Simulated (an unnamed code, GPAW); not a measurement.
# Cost against accuracy in the optics of TiSeS (model structure), part 2 of 2

How far do the settings move the optical read-outs of TiSeS (model structure)? The cell was made here by substitution or stacking, whether or not such a phase is known. The cell is first relaxed with the unnamed code.

GPAW 26.7.0; DFT, PBE, plane-wave PAW (GPAW data sets), scalar-relativistic, RPA, optical limit.

So far. Step 3 (Ground state): There are states at the Fermi level within the smearing, so the occupations stay smeared and the carriers get a Drude term. Step 6 (Fewer bands): The strongest peak goes from 4.44 to 4.47 eV.

### 8. Carrier damping, 0.01 eV

The carriers' scattering rate is a typed number in the Drude term.

df.py reads:

```python
from gpaw.response.df import DielectricFunction

df = DielectricFunction('full.gpw', frequencies={'type': 'nonlinear', 'domega0': 0.03, 'omega2': 8},
                        ecut=30,
                        eta=0.2,
                        nbands=47,
                        truncation='2D',
                        rate=0.01,
                        txt='df.txt')
for direction in ['x']:
    df.get_polarizability(xc='RPA', direction=direction, filename=f'df_{direction}.csv')
```

The run is started by

```sh
> OMP_NUM_THREADS=1 python df.py
```

Numbers of over 12 decimals in the logs are rounded to 6 here.

The program printed:

```text
Using integrator: PointIntegrator
NonLinearFrequencyDescriptor(from 0.000 to 79.533 eV, 519 points)
Nonperiodic BCs:  [False False  True]
Using integrator: PointIntegrator
NonLinearFrequencyDescriptor(from 0.000 to 79.533 eV, 519 points)
Nonperiodic BCs:  [False False  True]
Using integrator: PointIntegrator

Calculating chi0 body with:
    Ground state adapter containing:
    Number of spins: 1
    Number of kpoints: 900
    Number of irreducible kpoints: 91
    Number of completely occupied states: 10
    Number of partially occupied states: 14

[...]
Integral kind: spectral function wings

Calculating drude chi0 with:
    Number of frequency points:519
    Plasma frequency decay rate: 0.01 eV

    Ground state adapter containing:
    Number of spins: 1
    Number of kpoints: 900
    Number of irreducible kpoints: 91
    Number of completely occupied states: 10
    Number of partially occupied states: 14

Symmetries of q_c:
    Direct symmetries (Uq -> q): 6
    Indirect symmetries (TUq -> q): 6
In total 12 allowed symmetries.

91 groups of equivalent kpoints. 89.888889% reduction.

Integral kind: intraband
Plasma frequency:
[[1.2-0.j 0. -0.j 0. -0.j]
 [0. -0.j 1.2-0.j 0. +0.j]
 [0. -0.j 0. +0.j 0. -0.j]]
```

Read-outs, printed or worked out from the files:

```
strongest absorbance peak : 4.436 eV
peak absorbance           : 10.90 %
```

The absorbance of the free sheet has structure finer than the step of the table below, so its rows give means over 1 eV, whole bins alone (the curve runs from 0.305 to 15.0 eV). Peaks (eV: height): base run 1.3: 9.35, 4.4: 10.9, 10.2: 9.79; carrier damping, 0.01 eV 1.3: 9.32, 4.4: 10.9, 10.2: 9.79.

The runs together. The absorbance of the free sheet by photon energy; means over each step:

```
photon energy (eV)  base run (%)  carrier damping, 0.01 eV (%)
                 1          5.60                          5.53
                 2          5.11                          5.10
                 3          6.15                          6.14
                 4          10.2                          10.2
                 5          9.40                          9.39
                 6          6.16                          6.16
                 7          4.46                          4.46
                 8          6.28                          6.28
                 9          8.44                          8.44
                10          9.16                          9.16
                11          7.85                          7.85
                12          6.71                          6.71
                13          6.38                          6.38
                14          6.39                          6.39
```

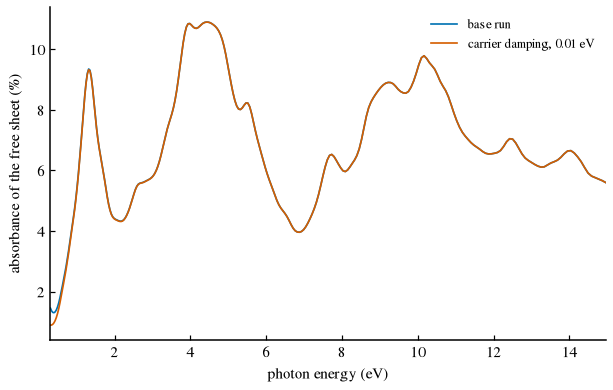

Absorbance of the free sheet against photon energy.

The strongest peak stays at 4.44 eV.

### 9. Tetrahedron sum

Tetrahedron integration interpolates energies linearly between mesh points.

df.py: that of step 8 with these lines changed.

```diff
@@ -7,3 +7,4 @@
                         truncation='2D',
-                        rate=0.01,
+                        integrationmode='tetrahedron integration',
+                        rate=0.03,
                         txt='df.txt')
```

The run is started by

```sh
> OMP_NUM_THREADS=1 python df.py
```

The program printed:

```text
Using integrator: TetrahedronIntegrator
NonLinearFrequencyDescriptor(from 0.000 to 79.533 eV, 519 points)
Nonperiodic BCs:  [False False  True]
Using integrator: TetrahedronIntegrator
NonLinearFrequencyDescriptor(from 0.000 to 79.533 eV, 519 points)
Nonperiodic BCs:  [False False  True]
Using integrator: TetrahedronIntegrator

Calculating chi0 body with:
    Ground state adapter containing:
    Number of spins: 1
    Number of kpoints: 900
    Number of irreducible kpoints: 91
    Number of completely occupied states: 10
    Number of partially occupied states: 14

[...]
In total 12 allowed symmetries.

91 groups of equivalent kpoints. 89.888889% reduction.

Calculating drude chi0 with:
    Number of frequency points:519
    Plasma frequency decay rate: 0.03 eV

    Ground state adapter containing:
    Number of spins: 1
    Number of kpoints: 900
    Number of irreducible kpoints: 91
    Number of completely occupied states: 10
    Number of partially occupied states: 14

Symmetries of q_c:
    Direct symmetries (Uq -> q): 6
    Indirect symmetries (TUq -> q): 6
In total 12 allowed symmetries.

91 groups of equivalent kpoints. 89.888889% reduction.

Plasma frequency:
[[0.87+0.j 0.  +0.j 0.  -0.j]
 [0.  +0.j 0.87-0.j 0.  +0.j]
 [0.  +0.j 0.  +0.j 0.  +0.j]]
```

This step gave:

* strongest absorbance peak: 4.555 eV
* peak absorbance: 11.34 %

The tetrahedron sum gives smoother curves; where it departs from the point sum, at least one of the two isn't converged on this mesh.

The runs together. Table of absorbance of the free sheet by photon energy; read off at these points:

```
photon energy (eV)  base run (%)  tetrahedron sum (%)
              0.50          1.53                 1.36
              1.00          5.36                 5.33
              1.31          9.33                 9.58
              1.50          7.67                 8.40
              2.00          4.40                 4.76
              2.50          5.19                 5.49
              3.00          5.80                 6.06
              3.50          7.83                 7.92
              4.00          10.8                 11.2
              4.42          10.9                 11.3
              4.50          10.9                 11.3
              4.56          10.8                 11.3
              5.00          9.37                 9.25
              5.50          8.23                 7.84
              6.00          5.99                 5.85
              6.50          4.57                 4.51
              7.00          4.07                 4.00
              7.50          5.84                 5.86
              8.00          6.03                 6.18
              8.50          6.94                 7.05
              9.00          8.71                 8.85
              9.50          8.66                 8.77
             10.00          9.38                 9.38
             10.17          9.78                 9.76
             10.50          9.20                 9.20
             11.00          7.73                 7.74
             11.50          6.82                 6.63
             12.00          6.56                 6.46
             12.50          7.03                 6.94
             13.00          6.26                 6.42
             13.50          6.24                 6.12
             14.00          6.65                 6.64
             14.50          5.91                 5.93
```

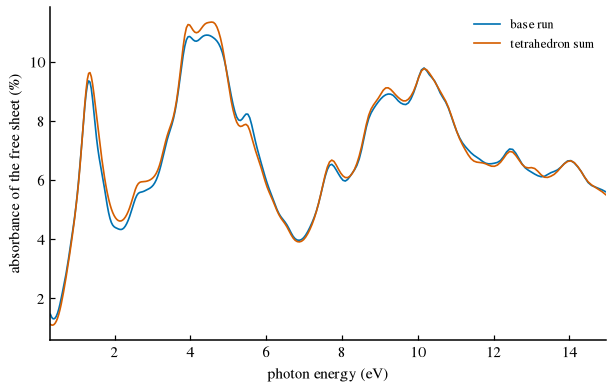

Absorbance of the free sheet, plotted against photon energy.

The strongest peak goes from 4.44 to 4.56 eV.

### 10. Coarser mesh, 18×18×1

A change of the response mesh tests the sum over the zone.

This step: DFT, PBE, plane-wave PAW (GPAW data sets), scalar-relativistic, bands at fixed density (GPAW 26.7.0).

nscf.py reads:

```python
from ase.dft.bandgap import bandgap
from gpaw import GPAW, FermiDirac

calc = GPAW('gs.gpw').fixed_density(kpts={'size': (18, 18, 1), 'gamma': True}, nbands=53, convergence={'bands': 47},
                                    occupations=FermiDirac(0.05), txt='nscf.txt')
print('gap (eV)', bandgap(calc, output=None)[0])
print('direct gap (eV)', bandgap(calc, direct=True, output=None)[0])
print('top band over the Fermi level (eV)', min(calc.get_eigenvalues(kpt=k)[46] for k in range(len(calc.get_ibz_k_points()))) - calc.get_fermi_level())
calc.write('full.gpw', mode='all')
```

The run is started by

```sh
> OMP_NUM_THREADS=1 python nscf.py
```

The program printed:

```text
Diagonalizing LCAO Hamiltonian
Converting LCAO to pw mode
convergence criteria:
- Maximum integral of absolute [eigenst]ate change: 4e-08 eV^2 / valence electron
maximum number of iterations: 150

SCF iterations
|iter     |      energy | eigst |  dens |
|iter:   1||             | +3.36 |       |
|iter:   2||             | +2.01 |       |
|iter:   3||             | +1.11 |       |
[...]
|iter:  17||             | -7.01 |       |
|iter:  18||             | -7.30 |       |
|iter:  19||             | -7.75c|       |
SCF steps: 19
  __  _  _
 | _ |_)|_||  |
 |__||  | ||/\| - 26.7.0

Versions:
  Python: 3.12.14
  ASE:    3.29.0
  Numpy:  2.5.5
  Scipy:  1.18.1
  Libxc:  7.0.0

Input parameters:
  mode=PW(ecut=400.0),
  convergence={'bands': 47},
  gpts=array([16, 16, 90]),
  kpts=MonkhorstPack(size=(18, 18, 1), gamma=True),
  maxiter=150,
  nbands=53,
  occupations=Occupations(name='fermi-dirac', width=0.05, fixmagmom=False),
  parallel={},
  xc=XC(name='PBE')

--- standard output ---
gap (eV) 0.0
direct gap (eV) 0.0
top band over the Fermi level (eV) 17.164244
```

### 11. Dielectric function on the coarser mesh, 18×18×1

The spectrum is a sum over the zone, so the mesh is the first thing to converge.

This step: DFT, PBE, plane-wave PAW (GPAW data sets), scalar-relativistic, RPA, optical limit (GPAW 26.7.0).

df.py: that of step 9 with these lines changed.

```diff
@@ -7,3 +7,2 @@
                         truncation='2D',
-                        integrationmode='tetrahedron integration',
                         rate=0.03,
```

The run is started by

```sh
> OMP_NUM_THREADS=1 python df.py
```

The program printed:

```text
Using integrator: PointIntegrator
NonLinearFrequencyDescriptor(from 0.000 to 79.533 eV, 519 points)
Nonperiodic BCs:  [False False  True]
Using integrator: PointIntegrator
NonLinearFrequencyDescriptor(from 0.000 to 79.533 eV, 519 points)
Nonperiodic BCs:  [False False  True]
Using integrator: PointIntegrator

Calculating chi0 body with:
    Ground state adapter containing:
    Number of spins: 1
    Number of kpoints: 324
    Number of irreducible kpoints: 37
    Number of completely occupied states: 10
    Number of partially occupied states: 14

[...]
Integral kind: spectral function wings

Calculating drude chi0 with:
    Number of frequency points:519
    Plasma frequency decay rate: 0.03 eV

    Ground state adapter containing:
    Number of spins: 1
    Number of kpoints: 324
    Number of irreducible kpoints: 37
    Number of completely occupied states: 10
    Number of partially occupied states: 14

Symmetries of q_c:
    Direct symmetries (Uq -> q): 6
    Indirect symmetries (TUq -> q): 6
In total 12 allowed symmetries.

37 groups of equivalent kpoints. 88.580247% reduction.

Integral kind: intraband
Plasma frequency:
[[1.2-0.j 0. -0.j 0. +0.j]
 [0. -0.j 1.2-0.j 0. +0.j]
 [0. +0.j 0. +0.j 0. -0.j]]
```

This step gave:

| Quantity | Value |
| --- | --- |
| strongest absorbance peak | 4.370 eV |
| peak absorbance | 11.04 % |

The runs together. The absorbance of the free sheet by photon energy; read off at these points:

```
photon energy (eV)  base run (%)  dielectric function on the coarser mesh, 18×18×1 (%)
              0.50          1.53                                                  1.76
              1.00          5.36                                                  5.50
              1.31          9.33                                                  8.60
              1.50          7.67                                                  8.06
              2.00          4.40                                                  4.25
              2.50          5.19                                                  5.15
              3.00          5.80                                                  5.80
              3.50          7.83                                                  7.83
              4.00          10.8                                                  10.8
              4.38          10.9                                                  11.0
              4.42          10.9                                                  11.0
              4.50          10.9                                                  10.8
              5.00          9.37                                                  9.29
              5.50          8.23                                                  8.20
              6.00          5.99                                                  5.96
              6.50          4.57                                                  4.57
              7.00          4.07                                                  4.07
              7.50          5.84                                                  5.92
              8.00          6.03                                                  6.01
              8.50          6.94                                                  6.88
              9.00          8.71                                                  8.48
              9.50          8.66                                                  8.62
             10.00          9.38                                                  9.42
             10.17          9.78                                                  9.82
             10.50          9.20                                                  9.08
             11.00          7.73                                                  7.71
             11.50          6.82                                                  6.89
             12.00          6.56                                                  6.57
             12.50          7.03                                                  6.92
             13.00          6.26                                                  6.41
             13.50          6.24                                                  6.17
             14.00          6.65                                                  6.76
             14.50          5.91                                                  5.83
```

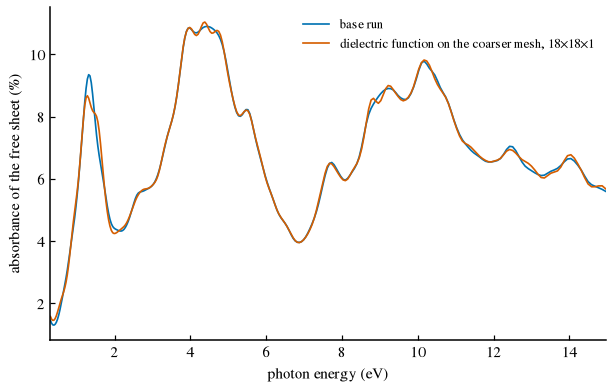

Absorbance of the free sheet against photon energy.

The strongest peak goes from 4.44 to 4.37 eV.

### 12. Results

| Quantity | Value |
| --- | --- |
| strongest absorbance peak | 4.44 eV |
| peak absorbance | 10.9 % |

In words: In the base run the highest peak of the absorbance, the carriers’ rise at the lowest energies apart, is 10.9 % of normally incident light, at 4.44 eV (E ∥ x, up to 15 eV). The carriers' damping of 0.03 eV is typed, not computed; it shapes the response at the lowest energies. The run has no spin polarisation; magnetic order or correlation, untested here, could change the spectrum. The sum runs over mesh points, so small or evenly spaced maxima can still be ripples of the mesh. GPAW gives the polarisability directly, with the Coulomb interaction cut off across the sheet. In this version of GPAW the matrix elements of the optical limit are incomplete, which can lower ε − 1 by up to a tenth where first-row anions or d states rule, and shift it by more in d metals. GPAW's carrier term has the form −ωp²/(ω + i·rate)², which damps like twice the rate and fails at low energy, so the curves leave the lowest energies out.

[Machine, clock and banner lines and Python warnings are left out of the logs.]

[Logs are printed without paths, hosts, clocks, repeated set-up lines and the standing remarks that a program may print on its own settings, such as how far it seeks lower states.]

[Hosts, paths, dates, database ids (printed as entryN), source tags and the programs' standing remarks are cut or masked in the printed files.]
